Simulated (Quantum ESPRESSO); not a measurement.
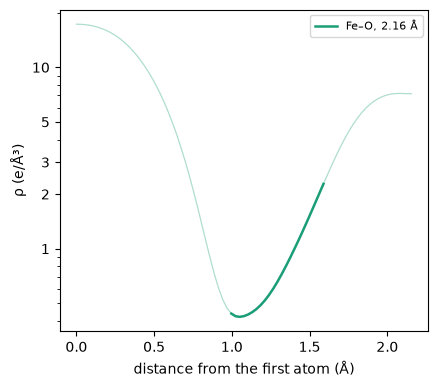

FeO. Valence charge density (pseudo) along straight lines between neighbouring atoms. Thin, pale parts lie inside the atomic spheres.

Space group Fm-3m; spin-polarised.

Method: Quantum ESPRESSO Kohn-Sham DFT of a periodic cell, PBE, DFT+U, JTH 2.0 PBE in Quantum ESPRESSO 7.5.

In a pseudopotential calculation such maps are meaningful between the atoms, not at the nuclei.

Q: What can be read from the curves?

A: Fe–O (2.16 Å): the density is about 0.43 e/Å³ at the midpoint.

Timing: the Quantum ESPRESSO run behind this (2 atoms in its input) took 83 s (wall time) on one thread of Intel Xeon Platinum 8488C (Sapphire Rapids). The host was shared with other jobs, which can slow a run.
